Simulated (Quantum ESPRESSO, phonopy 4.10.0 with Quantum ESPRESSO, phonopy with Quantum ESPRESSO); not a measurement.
# ThGa2 (P6/mmm): zone-centre modes from displaced atoms

Is this structure of ThGa2 (P6/mmm) stable at the zone centre?

Calculated with Quantum ESPRESSO 7.5; DFT LDA, scalar-relativistic, plane waves, norm-conserving (PseudoDojo; actinides from the unnamed code's generator) pseudopotentials.

### Step 1. The starting structure

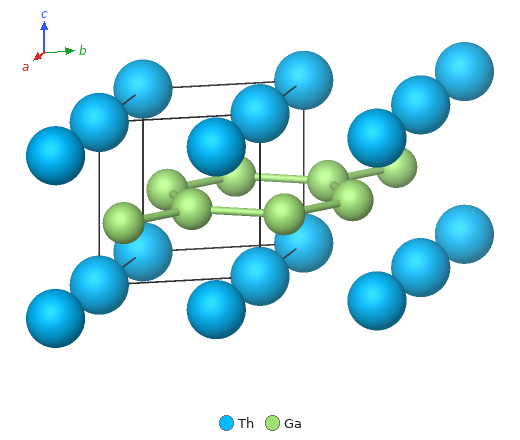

Start, viewed slightly off an axis; thorium blue, gallium green. 2×2×1 cells are drawn. Some periodic images of atoms are drawn too.

### Step 2. Displaced cells, Quantum ESPRESSO LDA

At the zone centre all cells move alike, so single atoms of the unit cell are moved, by 0.02 Å along the few directions that symmetry leaves unlike. Plane waves with NC (PseudoDojo; actinides from the unnamed code's generator) potentials: the basis doesn't move with the atoms and converges with the cutoff.

The input, forces.py:

```python
import os
import numpy as np
from ase.io import read, write
from ase.calculators.espresso import Espresso, EspressoProfile
from glob import glob

def calculator(label):
    return Espresso(profile=EspressoProfile(command='mpirun -n 4 pw.x -nk 4', pseudo_dir=os.path.abspath('pseudo')), directory=label,
                    pseudopotentials={'Th': 'Th.upf', 'Ga': 'Ga.upf'}, kpts=(12, 12, 10),
                    input_data=dict(ecutwfc=122.0, ecutrho=488.0, occupations='smearing', smearing='mv', degauss=0.01, conv_thr=1e-10,
                                    mixing_beta=0.7, electron_maxstep=200, tprnfor=True, tstress=False))

forces = []
for name in sorted(glob('POSCAR-*')):
    atoms = read(name, format='vasp')
    atoms.calc = calculator(name.replace('POSCAR', 'disp'))
    forces.append(atoms.get_forces())
    print(name, 'energy', round(atoms.get_potential_energy(), 6), 'eV  largest force', round(float(abs(forces[-1]).max()), 5), 'eV/A', flush=True)
np.save('forces.npy', np.array(forces))
```

The input, POSCAR:

```
Th Ga
 1.0000000000000000
     4.2489999999999997    0.0000000000000000    0.0000000000000000
    -2.1244999999999998    3.6797419400000000    0.0000000000000000
     0.0000000000000000    0.0000000000000000    4.2530000000000001
 Th  Ga 
   1   2
Direct
  0.0000000000000000  0.0000000000000000  0.0000000000000000
  0.3333333300000000  0.6666666700000000  0.5000000000000000
  0.6666666700000001  0.3333333300000000  0.5000000000000000
```

The input, displace.py:

```python
import phonopy
from phonopy.interface.calculator import read_crystal_structure, write_supercells_with_displacements

cell, info = read_crystal_structure('POSCAR', interface_mode='vasp')
ph = phonopy.Phonopy(cell, supercell_matrix=[1, 1, 1], primitive_matrix='P')
ph.generate_displacements(distance=0.02)
write_supercells_with_displacements('vasp', ph.supercell, ph.supercells_with_displacements)
ph.save('phonopy_disp.yaml')
print(len(ph.supercells_with_displacements), 'displaced supercells of', len(ph.supercell), 'atoms')
```

Command:

```console
$ python displace.py
$ python forces.py
```

The program printed:

```text
POSCAR-001 energy -15963.449866 eV  largest force 0.08117 eV/A
POSCAR-002 energy -15963.449868 eV  largest force 0.12952 eV/A
```

Elapsed: 45 min, on 4 MPI ranks of Arm Neoverse V1, shared host; 3 h of CPU time.

The largest force components lie between 0.081 and 0.13 eV/Å.

### Step 3. From forces to phonons, Quantum ESPRESSO LDA

Forces over shifts give the constants, symmetry fills in the rest, and the drift of the forces is removed so that the acoustic modes vanish at Γ.

The input, phonons.py:

```python
import numpy as np
import phonopy

ph = phonopy.load('phonopy_disp.yaml', produce_fc=False, is_nac=False)
f = np.load('forces.npy')
ph.forces = f - f.mean(axis=1, keepdims=True)
ph.produce_force_constants()
ph.symmetrize_force_constants()
ph.run_qpoints([[0, 0, 0]])
print('THz', np.round(ph.qpoints.frequencies[0], 3))
ph.set_irreps([0, 0, 0], degeneracy_tolerance=0.05)
ph.show_irreps()
```

Command:

```console
$ python phonons.py
```

The program printed:

```text
THz [-0.236 -0.     0.     0.     3.697  3.697  4.012  7.463  7.463]

-------------------------------
  Irreducible representations
-------------------------------
q-point: [0. 0. 0.]
Point group: 6/mmm
Point group at q-point: 6/mmm

Original rotation matrices:

     1         2         3         4         5         6
 --------  --------  --------  --------  --------  --------
  1  0  0  -1  0  0   1 -1  0  -1  1  0   0 -1  0   0  1  0
  0  1  0   0 -1  0   1  0  0  -1  0  0   1 -1  0  -1  1  0
  0  0  1   0  0 -1   0  0  1   0  0 -1   0  0  1   0  0 -1

     7         8         9        10        11        12
 --------  --------  --------  --------  --------  --------
 -1  0  0   1  0  0  -1  1  0   1 -1  0   0  1  0   0 -1  0
  0 -1  0   0  1  0  -1  0  0   1  0  0  -1  1  0   1 -1  0
  0  0  1   0  0 -1   0  0  1   0  0 -1   0  0  1   0  0 -1

    13        14        15        16        17        18
 --------  --------  --------  --------  --------  --------
  0 -1  0   0  1  0  -1  0  0   1  0  0  -1  1  0   1 -1  0
 -1  0  0   1  0  0  -1  1  0   1 -1  0   0  1  0   0 -1  0
  0  0 -1   0  0  1   0  0 -1   0  0  1   0  0 -1   0  0  1

    19        20        21        22        23        24
 --------  --------  --------  --------  --------  --------
  0  1  0   0 -1  0   1  0  0  -1  0  0   1 -1  0  -1  1  0
  1  0  0  -1  0  0   1 -1  0  -1  1  0   0 -1  0   0  1  0
  0  0 -1   0  0  1   0  0 -1   0  0  1   0  0 -1   0  0  1

Transformation matrix:

 1.000  0.000  0.000
 0.000  1.000  0.000
 0.000  0.000  1.000

Rotation matrices after transformation matrix:

     E         i        C6        S3        C3        S6
 --------  --------  --------  --------  --------  --------
  1  0  0  -1  0  0   1 -1  0  -1  1  0   0 -1  0   0  1  0
  0  1  0   0 -1  0   1  0  0  -1  0  0   1 -1  0  -1  1  0
  0  0  1   0  0 -1   0  0  1   0  0 -1   0  0  1   0  0 -1

    C2        sgh       C3        S6        C6        S3
 --------  --------  --------  --------  --------  --------
 -1  0  0   1  0  0  -1  1  0   1 -1  0   0  1  0   0 -1  0
  0 -1  0   0  1  0  -1  0  0   1  0  0  -1  1  0   1 -1  0
  0  0  1   0  0 -1   0  0  1   0  0 -1   0  0  1   0  0 -1

   C2''       sgv       C2'       sgd      C2''       sgv
 --------  --------  --------  --------  --------  --------
  0 -1  0   0  1  0  -1  0  0   1  0  0  -1  1  0   1 -1  0
 -1  0  0   1  0  0  -1  1  0   1 -1  0   0  1  0   0 -1  0
  0  0 -1   0  0  1   0  0 -1   0  0  1   0  0 -1   0  0  1

    C2'       sgd      C2''       sgv       C2'       sgd
 --------  --------  --------  --------  --------  --------
  0  1  0   0 -1  0   1  0  0  -1  0  0   1 -1  0  -1  1  0
  1  0  0  -1  0  0   1 -1  0  -1  1  0   0 -1  0   0  1  0
  0  0 -1   0  0  1   0  0 -1   0  0  1   0  0 -1   0  0  1

Character table:

  1 (  -0.236): B1g
    ( 1,   0.0) ( 1,   0.0) ( 1, 180.0) ( 1, 180.0) ( 1,   0.0) ( 1,   0.0)
    ( 1, 180.0) ( 1, 180.0) ( 1,   0.0) ( 1,   0.0) ( 1, 180.0) ( 1, 180.0)
    ( 1, 180.0) ( 1, 180.0) ( 1,   0.0) ( 1,   0.0) ( 1, 180.0) ( 1, 180.0)
    ( 1,   0.0) ( 1,   0.0) ( 1, 180.0) ( 1, 180.0) ( 1,   0.0) ( 1,   0.0)

  2 (  -0.000): Not found. Try adjusting tolerance value in IRREPS.
    ( 3,   0.0) ( 3, 180.0) ( 2,   0.0) ( 2, 180.0) ( 0,   0.0) ( 0,   0.0)
    ( 1, 180.0) ( 1,   0.0) ( 0,   0.0) ( 0,   0.0) ( 2,   0.0) ( 2, 180.0)
    ( 1, 180.0) ( 1,   0.0) ( 1, 180.0) ( 1,   0.0) ( 1, 180.0) ( 1,   0.0)
    ( 1, 180.0) ( 1,   0.0) ( 1, 180.0) ( 1,   0.0) ( 1, 180.0) ( 1,   0.0)

  5 (   3.697): E1u
    ( 2,   0.0) ( 2, 180.0) ( 1,   0.0) ( 1, 180.0) ( 1, 180.0) ( 1,   0.0)
    ( 2, 180.0) ( 2,   0.0) ( 1, 180.0) ( 1,   0.0) ( 1,   0.0) ( 1, 180.0)
    ( 0,   0.0) ( 0,   0.0) ( 0,   0.0) ( 0,   0.0) ( 0,   0.0) ( 0,   0.0)
    ( 0,   0.0) ( 0,   0.0) ( 0,   0.0) ( 0,   0.0) ( 0,   0.0) ( 0,   0.0)

  7 (   4.012): A2u
    ( 1,   0.0) ( 1, 180.0) ( 1,   0.0) ( 1, 180.0) ( 1,   0.0) ( 1, 180.0)
    ( 1,   0.0) ( 1, 180.0) ( 1,   0.0) ( 1, 180.0) ( 1,   0.0) ( 1, 180.0)
    ( 1, 180.0) ( 1,   0.0) ( 1, 180.0) ( 1,   0.0) ( 1, 180.0) ( 1,   0.0)
    ( 1, 180.0) ( 1,   0.0) ( 1, 180.0) ( 1,   0.0) ( 1, 180.0) ( 1,   0.0)

  8 (   7.463): E2g
    ( 2,   0.0) ( 2,   0.0) ( 1, 180.0) ( 1, 180.0) ( 1, 180.0) ( 1, 180.0)
    ( 2,   0.0) ( 2,   0.0) ( 1, 180.0) ( 1, 180.0) ( 1, 180.0) ( 1, 180.0)
    ( 0,   0.0) ( 0,   0.0) ( 0,   0.0) ( 0,   0.0) ( 0,   0.0) ( 0,   0.0)
    ( 0,   0.0) ( 0,   0.0) ( 0,   0.0) ( 0,   0.0) ( 0,   0.0) ( 0,   0.0)
```

Worked out from the results:

* highest optical zone-centre mode (no LO-TO term): 248.9 cm⁻¹
* lowest optical zone-centre mode: -7.89 cm⁻¹

No LO-TO term; unit eigenvectors of the mass-weighted matrix. Modes at Γ, with each element's share of the kinetic energy (negative means imaginary):

```
mode  frequency (cm⁻¹)  Th %  Ga %
   1              -7.9     0   100
   2               0.0    62    38
   3               0.0    62    38
   4               0.0    62    38
   5             123.3    38    62
   6             123.3    38    62
   7             133.8    38    62
   8             248.9     0   100
   9             248.9     0   100
```

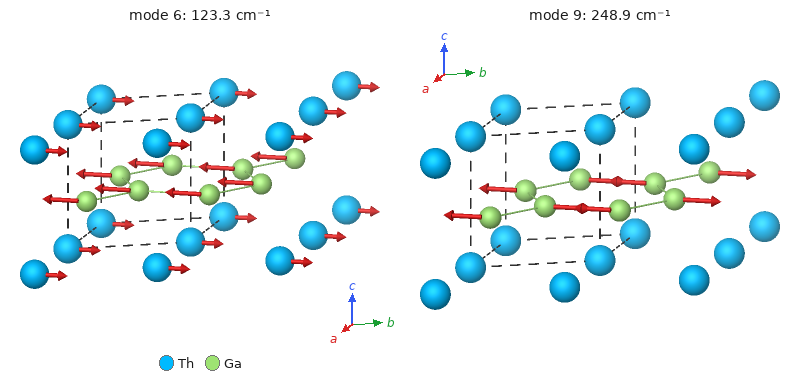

Displacement patterns of modes 6 and 9 at Γ; arrows are exaggerated. 2×2×1 cells are drawn. Some periodic images of atoms are drawn too.

The lowest optical mode at Γ lies at -8 cm⁻¹.

### Step 4. Outcome

```
highest optical zone-centre mode (no LO-TO term) (first level) : 248.9 cm⁻¹
```

What this shows: With Quantum ESPRESSO LDA the optical modes of ThGa2 at the zone centre run from 8i to 249 cm⁻¹, so one mode is marginal. These are harmonic frequencies in the cell as listed, which was not relaxed: anharmonic shifts and linewidths are left out, and soft modes can hang on that cell. Spin-orbit coupling is left out, which can matter for the heavy elements here. In a metal the frequencies hang on the k mesh and the smearing, most of all near Kohn anomalies.

[Host names and launcher messages were left out of these logs when they were recorded.]

[Logs are printed without paths, hosts, clocks, repeated set-up lines and the standing remarks that a program may print on its own settings, such as how far it seeks lower states.]

[Hosts, paths, dates, database ids (printed as entryN), source tags and the programs' standing remarks are cut or masked in the printed files.]
